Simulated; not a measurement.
# Ga2AsP: a test of stability by relaxation and further scans, part 2 of 2

The task, for Ga2AsP: break the symmetry and see whether a relaxation comes back and disturb the structure and relax it again.

DFT r2SCAN, scalar-relativistic, plane waves, PAW. The steps go on from the part before.

### 7 Relaxation of the disturbed structure

Input file input.yaml:

```yaml
crystal:
  lattice:
    - [1.9648289015, 1.1343944952, 6.4205015776]
    - [-1.9648289015, 1.1343944952, 6.4205015776]
    - [0.0, -2.2687889904, 6.4205015776]
  atoms:
    - { symbol: Ga, position: [1.0545233157, 0.9803905417, 0.9667323118] }
    - { symbol: Ga, position: [0.5007732306, 0.5026582303, 0.4799434573] }
    - { symbol: P, position: [0.6740488906, 0.5988283422, 0.6299414382] }
    - { symbol: As, position: [0.020654553, 0.1681228757, 0.1733827827] }
basis:
  ecutwfc: 500
kpoints:
  mp_grid: { grid: [6, 6, 6] }
hamiltonian:
  xc: r2scan
scf:
  occupations: { method: gaussian, width: 0.05 }
output:
  forces: true
  stress: true
  eigenvalues: true
  write_density: true
  write_potential: true
  elf: true
  volumetric_format: npy
relax:
  adjacent_minimum: "off"
  f_tol: 0.01
  max_steps: 80
```

Launch:

```
> dft run input.yaml --threads 1 --pin off --max-ram 2560MiB --backend cpu --events-out ev --progress --plain --runs-dir out
```

Output:

```text
Warning: output.stress: scf.convergence.dr2_threshold = 1e-7 eV (the SCF's general default) is looser than the 4e-10 eV advised for a printed stress (1e-10 eV for each atom of the cell: 4). What an SCF threshold leaves in a stress goes as its square root, and in the free energy as the threshold itself, and one threshold admits the most on a small cell: of the crystals measured, under no hybrid functional and no lock of the moments, on runs that ended without the residual-converged pass, on stresses that held no estimate of that error, the worst erred by over 100 MPa in a component at 1e-7 eV an atom and by under 5 at 1e-10. Every solve of this run answers to scf.convergence.dr2_threshold, and the tensor of one is reported: a single SCF on the reported geometry and on this run's grids (its basis.xc_grid and basis.ecutrho_ratio typed), with scf.convergence.dr2_threshold at 4e-10 eV or tighter, prints it and tightens no other solve. Else set scf.convergence.dr2_threshold to 4e-10 eV or tighter. The threshold is an SCF's pass mark: one that does not reach it within its budget of iterations ends unconverged, or closes short of it on a stop that the run arms, and scf.convergence.dr2_threshold's page says what that costs each kind of run
Warning: RAYON_NUM_THREADS=1 ignored (pool sized by the plan → 1); use --threads N
basis.fft_grid_basis auto: the FFT boxes are laid along the combinations [[1, -1, 0], [0, 1, 0], [0, -1, 1]] of the cell's own vectors, 3.930, 6.810 and 3.930 Å long. The dense box has 30×50×30 points. Along the cell's own vectors, as sized, it would have 50×50×50, 2.78 times as many. basis.fft_grid_basis: typed keeps the cell's own vectors: state it where this run's energies or levels are differenced outside the engine with another run's, or held beside a run that keeps those vectors. Those combinations have planes normal to reciprocal vector 3, as the cell's own vectors have. Each planar average written beside output.write_density, output.write_potential has a row for each plane of the box: 30. The volumetric files lie along those combinations, not along the cell's own vectors: a cube or XSF file states them, and fields.json those of NumPy files.
Engine: dft, x86_64-unknown-linux-gnu
Pseudopotentials: kind: paw
Pseudopotential: Ga, paw, valence charge 13, recommended cutoff 500 eV (meta_gga), Ga.paw
Pseudopotential: P, paw, valence charge 5, recommended cutoff 500 eV (meta_gga), P.paw
Pseudopotential: As, paw, valence charge 15, recommended cutoff 500 eV (meta_gga), As.paw
Functional definition: r2SCAN
  parameter k0 = 0.174
  parameter k1 = 0.065
  parameter a1 = 4.9479
  exchange = r2scan_x(k0 = k0, k1 = k1, a1 = a1)
  correlation = r2scan_c
Crystal: 4 atoms, lattice volume = 85.864 Å³
Basis set: ecut = 500 eV, 2135 PW (Γ), FFT grids on a1−a2, a2, −a2+a3, exchange–correlation on 120×200×120 points (64 copies of the dense FFT grid, shifted against one another)
Bands: 28, of which v1, the nominal top of the filled ones, is band 23 counted from 1 (22 counted from 0)
Symmetry: 1 space group operations
Space group: P1 (ITA 1), of the structure as read, at distance tolerance 4.4e-5 Å
k-points: 112 of 216 (time reversal used)
Non-local potential: Ga, projectors of the file, l = 0: 2, l = 1: 2, l = 2: 3, l = 3: 1
Non-local potential: P, projectors of the file, l = 0: 2, l = 1: 2, l = 2: 2
Non-local potential: As, projectors of the file, l = 0: 2, l = 1: 2, l = 2: 3, l = 3: 1
PAW form: soft (Blöchl's): semilocal exchange-correlation on the pseudo side does not see the compensation charge
PAW frozen core: Ga, regenerated for the run's functional (the file was generated under x = pbe(κ = 0.804, μ = 0.2195149727645171), c = pbe(β = 0.06672455060314922))
PAW frozen core: P, regenerated for the run's functional (the file was generated under x = pbe(κ = 0.804, μ = 0.2195149727645171), c = pbe(β = 0.06672455060314922))
PAW frozen core: As, regenerated for the run's functional (the file was generated under x = pbe(κ = 0.804, μ = 0.2195149727645171), c = pbe(β = 0.06672455060314922))
PAW one-centre angular grid: Ga, 590 points (default); XC on 160 Gauss nodes
PAW one-centre angular grid: P, 302 points (default); XC on 160 Gauss nodes
PAW one-centre angular grid: As, 590 points (default); XC on 160 Gauss nodes
Initial density: superposition of atomic densities (neutral atoms: chi_scale 0, normalization atom), corrected by the library's trained network
Initial wavefunctions: pseudopotential atomic-orbital guess
Functional: x = r2scan, c = r2scan; τ floored in thin density (d = 2e-4 eV/Å³)
SCF iter   1: F=—  HF=-13204.673507 eV  |F-HF|=—  |Δ(HF+E_count)|=         —  Δρ=8.02e-3  dr2=2.83e-2  dr2_τ=1.37e-2  ethr=1.77e-3  ⟨swp⟩=6.3  Hψ=13730  notcnv=0
preconditioner: auto → Resta (q_TF=auto, 2.459 Å⁻¹)  ε∞=3.5  [insulator: Δε(μ)=0.522 eV  Ē_g=15.070 eV  σ=0.050 eV  W_gap=1.00  n_scr=22 (ndim 8)  ℏωp=24.0 eV  f_vac=0.042  D(μ)=0.00/eV (n_scr^D=0)  ε∞_Penn≈3.5]
SCF iter   2: F=—  HF=-13204.694708 eV  |F-HF|=—  |Δ(HF+E_count)|=   2.12e-2  Δρ=2.57e-3  dr2=3.38e-3  dr2_τ=1.19e-4  ethr=6.15e-5  ⟨swp⟩=2.6  Hψ=7165  notcnv=0  defer=112
SCF iter   3: F=—  HF=-13204.694614 eV  |F-HF|=—  |Δ(HF+E_count)|=   9.41e-5  Δρ=1.95e-3  dr2=1.51e-3  dr2_τ=1.44e-5  ethr=7.35e-6  ⟨swp⟩=2.0  Hψ=5019  notcnv=0  defer=112
SCF iter   4: F=—  HF=-13204.694820 eV  |F-HF|=—  |Δ(HF+E_count)|=   2.07e-4  Δρ=6.66e-4  dr2=3.01e-4  dr2_τ=2.54e-6  ethr=3.28e-6  ⟨swp⟩=3.0  Hψ=5789  notcnv=0  defer=112
SCF iter   5: F=—  HF=-13204.694766 eV  |F-HF|=—  |Δ(HF+E_count)|=   5.38e-5  Δρ=1.37e-4  dr2=1.61e-5  dr2_τ=2.56e-7  ethr=6.54e-7  ⟨swp⟩=2.0  Hψ=5603  notcnv=0  defer=112
SCF iter   6: F=-13204.694771 eV  HF=-13204.694770 eV  |F-HF|=6.22e-7  |Δ(HF+E_count)|=   3.87e-6  Δρ=4.39e-5  dr2=2.18e-6  dr2_τ=5.77e-8  ethr=5.43e-9  ⟨swp⟩=16.2  Hψ=30076  notcnv=0
SCF 1 converged in 6 iterations: F = -13204.694771 eV  dr2 = 2.18e-6
relax step   1: F+E_penalty+E_count = -13204.69477093 eV  Δ(F+E_penalty+E_count) = +0.000e0 eV  max|allowed force component| = 5.474e0 eV/Å  Δτ_max = 0.0000 Å  (6 SCF iters, dr2 threshold 2.50e-6 eV, accepted)
Initial density: handed on by an earlier stage of this run
Initial wavefunctions: those handed on with the density
iter 1 solved again at ethr=5.02e-4 eV; its pass at ethr=3.10e-3 eV (dr2=2.31e-1 eV) is discarded
SCF iter   1: F=—  HF=-13205.724282 eV  |F-HF|=—  |Δ(HF+E_count)|=         —  Δρ=1.90e-2  dr2=2.33e-1  dr2_τ=3.36e-1  ethr=5.02e-4  ⟨swp⟩=1.8  Hψ=16361  notcnv=0  defer=22
preconditioner: auto → Resta (q_TF=auto, 2.459 Å⁻¹)  ε∞=3.6  [insulator: Δε(μ)=1.235 eV  Ē_g=15.053 eV  σ=0.050 eV  W_gap=1.00  n_scr=22 (ndim 8)  ℏωp=24.0 eV  f_vac=0.036  D(μ)=0.00/eV (n_scr^D=0)  ε∞_Penn≈3.6]
SCF iter   2: F=—  HF=-13206.089657 eV  |F-HF|=—  |Δ(HF+E_count)|=   3.65e-1  Δρ=9.46e-3  dr2=3.25e-2  dr2_τ=5.60e-4  ethr=5.02e-4  ⟨swp⟩=3.3  Hψ=5549  notcnv=0  defer=22
SCF iter   3: F=—  HF=-13206.094042 eV  |F-HF|=—  |Δ(HF+E_count)|=   4.38e-3  Δρ=3.48e-3  dr2=6.45e-3  dr2_τ=6.36e-5  ethr=7.06e-5  ⟨swp⟩=2.0  Hψ=5576  notcnv=0  defer=111
SCF iter   4: F=—  HF=-13206.096318 eV  |F-HF|=—  |Δ(HF+E_count)|=   2.28e-3  Δρ=1.08e-3  dr2=6.72e-4  dr2_τ=8.67e-6  ethr=1.40e-5  ⟨swp⟩=2.0  Hψ=4976  notcnv=0  defer=112
SCF iter   5: F=—  HF=-13206.096257 eV  |F-HF|=—  |Δ(HF+E_count)|=   6.05e-5  Δρ=4.01e-4  dr2=1.02e-4  dr2_τ=1.19e-6  ethr=1.46e-6  ⟨swp⟩=2.0  Hψ=4917  notcnv=0  defer=112
SCF iter   6: F=-13206.096300 eV  HF=-13206.096296 eV  |F-HF|=3.86e-6  |Δ(HF+E_count)|=   3.86e-5  Δρ=6.74e-5  dr2=3.97e-6  dr2_τ=7.38e-8  ethr=2.17e-7  ⟨swp⟩=16.1  Hψ=29451  notcnv=0
SCF 2 converged in 6 iterations: F = -13206.096300 eV  dr2 = 3.97e-6
  Residual-converged pass: ⟨swp⟩=1.0  Hψ=3589  notcnv=0  max |occ|·‖R‖ = 7.1e-9 eV (tolerance 1.0e-8 eV)  dr2=3.97e-6  dr2_τ=7.38e-8  dr2_onsite=3.93e-7  max |Δocc| = 1.2e-76
relax step   2: F+E_penalty+E_count = -13206.09629966 eV  Δ(F+E_penalty+E_count) = -1.402e0 eV  max|allowed force component| = 9.865e-1 eV/Å  Δτ_max = 0.1994 Å  (6 SCF iters, dr2 threshold 1.00e-4 eV, accepted)
SCF iter   1: F=—  HF=-13205.995773 eV  |F-HF|=—  |Δ(HF+E_count)|=         —  Δρ=1.29e-2  dr2=5.26e-2  dr2_τ=1.35e-1  ethr=2.31e-3  ⟨swp⟩=5.2  Hψ=9839  notcnv=0
preconditioner: auto → Resta (q_TF=auto, 2.459 Å⁻¹)  ε∞=3.6  [insulator: Δε(μ)=1.449 eV  Ē_g=14.973 eV  σ=0.050 eV  W_gap=1.00  n_scr=22 (ndim 8)  ℏωp=24.0 eV  f_vac=0.037  D(μ)=0.00/eV (n_scr^D=0)  ε∞_Penn≈3.6]
SCF iter   2: F=—  HF=-13206.179845 eV  |F-HF|=—  |Δ(HF+E_count)|=   1.84e-1  Δρ=7.65e-3  dr2=1.99e-2  dr2_τ=1.80e-4  ethr=1.14e-4  ⟨swp⟩=3.0  Hψ=6867  notcnv=0  defer=112
SCF iter   3: F=—  HF=-13206.185540 eV  |F-HF|=—  |Δ(HF+E_count)|=   5.70e-3  Δρ=1.61e-3  dr2=1.36e-3  dr2_τ=2.95e-5  ethr=4.32e-5  ⟨swp⟩=3.0  Hψ=5493  notcnv=0  defer=112
SCF iter   4: F=—  HF=-13206.186149 eV  |F-HF|=—  |Δ(HF+E_count)|=   6.09e-4  Δρ=5.70e-4  dr2=1.81e-4  dr2_τ=3.71e-6  ethr=2.96e-6  ⟨swp⟩=2.0  Hψ=5042  notcnv=0  defer=112
SCF iter   5: F=—  HF=-13206.186001 eV  |F-HF|=—  |Δ(HF+E_count)|=   1.48e-4  Δρ=2.25e-4  dr2=3.03e-5  dr2_τ=4.84e-7  ethr=3.95e-7  ⟨swp⟩=2.0  Hψ=5042  notcnv=0  defer=112
SCF iter   6: F=-13206.186017 eV  HF=-13206.186016 eV  |F-HF|=1.27e-6  |Δ(HF+E_count)|=   1.44e-5  Δρ=6.77e-5  dr2=4.28e-6  dr2_τ=9.67e-8  ethr=6.59e-8  ⟨swp⟩=16.5  Hψ=30637  notcnv=0
SCF 3 converged in 6 iterations: F = -13206.186017 eV  dr2 = 4.28e-6
relax step   3: F+E_penalty+E_count = -13206.18601710 eV  Δ(F+E_penalty+E_count) = -8.972e-2 eV  max|allowed force component| = 7.339e-2 eV/Å  Δτ_max = 0.1499 Å  (6 SCF iters, dr2 threshold 6.08e-5 eV, accepted)
SCF iter   1: F=—  HF=-13206.184641 eV  |F-HF|=—  |Δ(HF+E_count)|=         —  Δρ=1.15e-3  dr2=6.69e-4  dr2_τ=1.04e-3  ethr=6.39e-6  ⟨swp⟩=3.0  Hψ=7838  notcnv=0  defer=112
preconditioner: auto → Resta (q_TF=auto, 2.459 Å⁻¹)  ε∞=3.6  [insulator: Δε(μ)=1.456 eV  Ē_g=14.945 eV  σ=0.050 eV  W_gap=1.00  n_scr=22 (ndim 8)  ℏωp=24.0 eV  f_vac=0.038  D(μ)=0.00/eV (n_scr^D=0)  ε∞_Penn≈3.6]
SCF iter   2: F=—  HF=-13206.186367 eV  |F-HF|=—  |Δ(HF+E_count)|=   1.73e-3  Δρ=6.49e-4  dr2=1.40e-4  dr2_τ=1.55e-6  ethr=1.45e-6  ⟨swp⟩=2.2  Hψ=5905  notcnv=0  defer=112
SCF iter   3: F=—  HF=-13206.186393 eV  |F-HF|=—  |Δ(HF+E_count)|=   2.54e-5  Δρ=2.26e-4  dr2=2.63e-5  dr2_τ=1.87e-7  ethr=3.04e-7  ⟨swp⟩=2.5  Hψ=5052  notcnv=0  defer=112
SCF iter   4: F=—  HF=-13206.186402 eV  |F-HF|=—  |Δ(HF+E_count)|=   9.71e-6  Δρ=4.38e-5  dr2=1.47e-6  dr2_τ=1.96e-8  ethr=5.71e-8  ⟨swp⟩=2.0  Hψ=4893  notcnv=0  defer=112
SCF iter   5: F=-13206.186401 eV  HF=-13206.186401 eV  |F-HF|=7.84e-8  |Δ(HF+E_count)|=   7.32e-7  Δρ=1.98e-5  dr2=2.97e-7  dr2_τ=4.76e-9  ethr=7.32e-10  ⟨swp⟩=15.9  Hψ=28667  notcnv=0
SCF 4 converged in 5 iterations: F = -13206.186401 eV  dr2 = 2.97e-7
relax step   4: F+E_penalty+E_count = -13206.18640141 eV  Δ(F+E_penalty+E_count) = -3.843e-4 eV  max|allowed force component| = 2.460e-2 eV/Å  Δτ_max = 0.0102 Å  (5 SCF iters, dr2 threshold 3.37e-7 eV, accepted)
SCF iter   1: F=—  HF=-13206.186391 eV  |F-HF|=—  |Δ(HF+E_count)|=         —  Δρ=2.39e-4  dr2=4.15e-5  dr2_τ=4.29e-5  ethr=6.23e-7  ⟨swp⟩=2.1  Hψ=6280  notcnv=0  defer=112
preconditioner: auto → Resta (q_TF=auto, 2.459 Å⁻¹)  ε∞=3.6  [insulator: Δε(μ)=1.461 eV  Ē_g=14.944 eV  σ=0.050 eV  W_gap=1.00  n_scr=22 (ndim 8)  ℏωp=24.0 eV  f_vac=0.038  D(μ)=0.00/eV (n_scr^D=0)  ε∞_Penn≈3.6]
SCF iter   2: F=—  HF=-13206.186458 eV  |F-HF|=—  |Δ(HF+E_count)|=   6.73e-5  Δρ=1.36e-4  dr2=8.56e-6  dr2_τ=9.91e-8  ethr=9.01e-8  ⟨swp⟩=2.1  Hψ=5058  notcnv=0  defer=112
SCF iter   3: F=—  HF=-13206.186458 eV  |F-HF|=—  |Δ(HF+E_count)|=   3.92e-8  Δρ=4.63e-5  dr2=1.61e-6  dr2_τ=8.33e-9  ethr=1.86e-8  ⟨swp⟩=2.1  Hψ=3481  notcnv=0  defer=112
SCF iter   4: F=-13206.186458 eV  HF=-13206.186458 eV  |F-HF|=8.29e-8  |Δ(HF+E_count)|=   1.05e-7  Δρ=8.53e-6  dr2=7.28e-8  dr2_τ=9.74e-10  ethr=2.17e-10  ⟨swp⟩=14.3  Hψ=29092  notcnv=0
SCF 5 converged in 4 iterations: F = -13206.186458 eV  dr2 = 7.28e-8
relax step   5: F+E_penalty+E_count = -13206.18645814 eV  Δ(F+E_penalty+E_count) = -5.674e-5 eV  max|allowed force component| = 6.238e-3 eV/Å  Δτ_max = 0.0020 Å  (4 SCF iters, accepted)
iter 1 solved again at ethr=1.58e-10 eV; its pass at ethr=3.10e-3 eV (dr2=7.28e-8 eV) is discarded
SCF iter   1: F=—  HF=-13206.186458 eV  |F-HF|=—  |Δ(HF+E_count)|=         —  Δρ=8.53e-6  dr2=7.28e-8  dr2_τ=9.74e-10  ethr=1.58e-10  ⟨swp⟩=1.0  Hψ=12733  notcnv=0
preconditioner: auto → Resta (q_TF=auto, 2.459 Å⁻¹)  ε∞=3.6  [insulator: Δε(μ)=1.464 eV  Ē_g=14.944 eV  σ=0.050 eV  W_gap=1.00  n_scr=22 (ndim 8)  ℏωp=24.0 eV  f_vac=0.038  D(μ)=0.00/eV (n_scr^D=0)  ε∞_Penn≈3.6]
SCF iter   2: F=-13206.186458 eV  HF=-13206.186458 eV  |F-HF|=4.12e-9  |Δ(HF+E_count)|=   3.24e-8  Δρ=4.10e-6  dr2=2.25e-8  dr2_τ=3.24e-10  ethr=1.58e-10  ⟨swp⟩=8.1  Hψ=21581  notcnv=0
SCF 6 converged in 2 iterations: F = -13206.186458 eV  dr2 = 2.25e-8
SCF converged after 2 iterations
Free energy (F): -13206.186458 eV
Harris-Foulkes:  -13206.186458 eV  (|F-HF|=4.12e-9)
Internal energy: -13206.186458 eV  (E = F + TS)
E sigma→0 (E₀):  -13206.186458 eV
Fermi energy:    8.236958 eV
--- Per-component energies (eV) ---
  E_band       = -401.842486
  E_kinetic    = 403.851303
  E_local      = -6394.520542  (includes V_loc(G=0)·N_el)
  E_nonlocal   = 217.541042
  E_hartree    = 3132.625650
  E_xc         = -257.485870
  E_vxc        = -268.585638  (∫ρ·V_xc dr)
  E_paw        = -6431.958375  (= ΣΔE_a)
  E_vpaw       = -638.894688  (= ΣTr[D̂ρ^β])
  E_aug_tail   = -0.000093  (compensation charges beyond the density's cutoff)
  E_vtau       = 13.515185  (kinetic-family band-sum trace: ∫τ·v_τ [+ j·A + Jᵃ·Aᵃ] dr)
  E_ewald      = -3873.385183
  E_core_change = -2.854390  (= ΣΔE_core)
  E_smearing   = -0.000000  (= −TS)
  E_closure    = -0.000000  (closes the sum)
  Σ components = -13206.186458   (vs F -13206.186458, Δ=0.00e0)
--- Forces (eV/Å), atoms counted from 1 ---
  atom   1  Ga    -0.00047822    -0.00012367     0.00005726
  atom   2  Ga     0.00143730     0.00094015    -0.00064308
  atom   3  P      0.00005623    -0.00005568     0.00622544
  atom   4  As    -0.00101975    -0.00076409    -0.00564763
  max |Σ_I F_I| component: 8.01e-6 eV/Å
--- Stress (GPa, compression-positive) ---
        0.048259      -0.001216       0.000735
       -0.001216       0.050262       0.000659
        0.000735       0.000659      -0.084722
  P = ⅓ Tr σ = 0.0046 GPa (0.046 kbar)
--- Band table (eV; the first three rows and the last of 112) ---
  k-point 0: bands = ["-28.1559", "-28.1516", "-28.1515", "-28.1388", "-28.1388", "-7.8331", "-7.7631", "-7.7631", "-7.6819", "-7.6819", "-7.6598", "-7.6056", "-7.6055", "-7.5221", "-7.5221", "-5.6841", "-3.6733", "0.5950", "6.1623", "6.1623", "7.3956", "7.5040", "7.5046", "8.9684", "9.1850", "11.4738", "11.4740", "11.5640"]
  k-point 1: bands = ["-28.1556", "-28.1517", "-28.1513", "-28.1389", "-28.1385", "-7.8348", "-7.7742", "-7.7546", "-7.6859", "-7.6794", "-7.6605", "-7.6111", "-7.5980", "-7.5270", "-7.5218", "-5.3565", "-3.4615", "0.7822", "4.5091", "5.3036", "5.8102", "6.8398", "6.8496", "10.1639", "10.4894", "11.2823", "12.2917", "12.4457"]
  k-point 2: bands = ["-28.1551", "-28.1519", "-28.1510", "-28.1390", "-28.1379", "-7.8476", "-7.7888", "-7.7395", "-7.6929", "-7.6726", "-7.6724", "-7.6044", "-7.5845", "-7.5358", "-7.5188", "-4.4646", "-3.0435", "0.8550", "2.7221", "3.3197", "5.2791", "5.5462", "5.9171", "9.9806", "10.5135", "11.8207", "13.5013", "13.7840"]
  k-point 111: bands = ["-28.1559", "-28.1516", "-28.1515", "-28.1388", "-28.1388", "-7.8244", "-7.7615", "-7.7615", "-7.6794", "-7.6794", "-7.6769", "-7.6091", "-7.6091", "-7.5228", "-7.5228", "-5.0353", "-4.7780", "3.1957", "3.4803", "6.4161", "6.4165", "7.0328", "7.0337", "9.3496", "9.8448", "12.1715", "12.1719", "12.6775"]
--- Relaxed structure (5 steps of the walk, 5 accepted, 0 SCFs on fresh bases) ---
  F+E_penalty+E_count = -13206.18645814 eV   max|allowed force component| = 6.238e-3 eV/Å
  atoms:
    - { symbol: Ga, position: [0.9976878591859668, 0.9975757506768612, 0.9975910956753772] }
    - { symbol: Ga, position: [0.5023761199423498, 0.502510321824432, 0.502501056119237] }
    - { symbol: P, position: [0.6250884560084808, 0.6250006057307157, 0.6250093532271522] }
    - { symbol: As, position: [0.12484755476320285, 0.12491331166799138, 0.12489848497823385] }
```

Run time: 10 min. Hardware: 1 thread of Intel Xeon at 2.50GHz (Skylake/Cascade Lake), shared host; peak memory 0.81 GiB.

The steps of the relaxation:

```csv
step,energy from step 1 (eV/cell),largest force component (eV/Å)
1,0.0000,5.4745
2,-1.4015,0.9865
3,-1.4912,0.0734
4,-1.4916,0.0246
5,-1.4917,0.0062
```

Step 1 is the start.

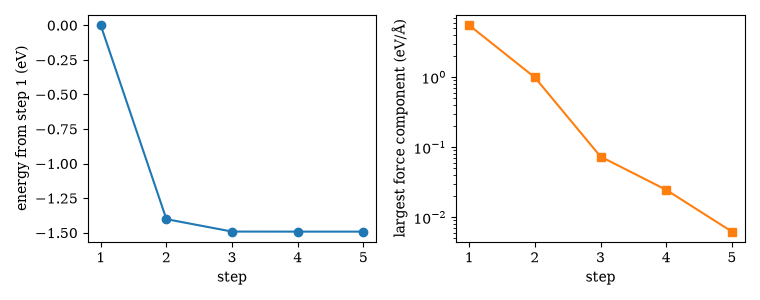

Energy and largest force along the relaxation.

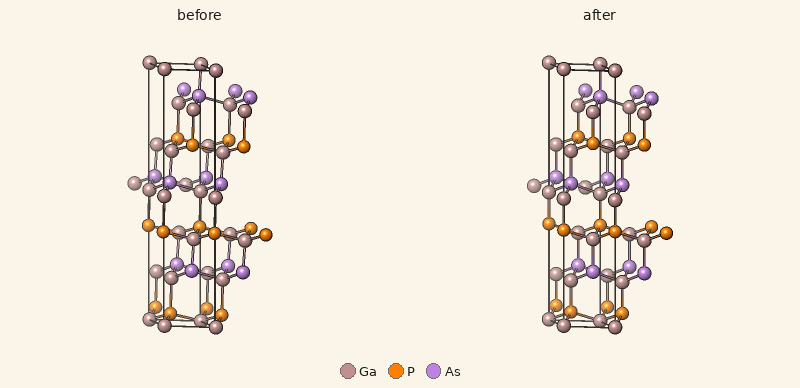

The structure before (left) and after (right) the relaxation, drawn at the same scale.

The maps below are laid out on this run's own conventional cell (a, b, c = 3.930, 3.930, 19.262 Å).

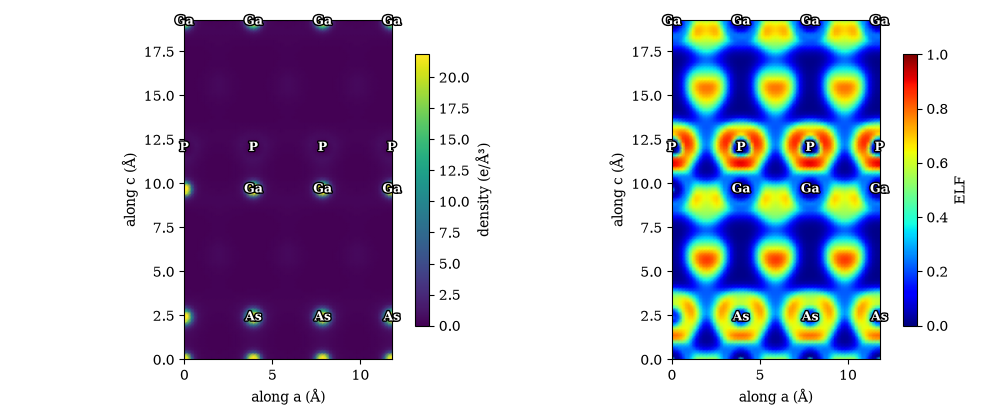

Density (left) and ELF (right) in a lattice plane of the grid's cell (edges 3.93 and 19.26 Å, at 0.000 of the third edge), which holds Ga and P and As. Only atoms in the plane are labelled; the density scale stops at 21.84 e/Å³. Both are smooth fields of the valence electrons: close to the nuclei they are not physical.

Outside the cores ELF peaks at 0.92 on the P–Ga line, 0.8 Å from P; 0.80 on the As–Ga line, 1.1 Å from As.

### 8 Summary of results

What follows sums up all 2 parts.

| quantity | value |
| --- | --- |
| cost of the disturbance (symmetry broken, then relaxed, step 5) | 372.9 meV/atom |
| end of the relaxation, from the reference (symmetry broken, then relaxed, step 5) | +0.0 meV/atom |
| final space group (symmetry broken, then relaxed, step 5) | R3m (tolerance 0.05 Å; reference R3m) |

What this shows: Symmetry broken, then relaxed, step 5: the relaxation returns to the undisturbed structure, within 1.5 meV/atom: a sign of a true local minimum against this disturbance.
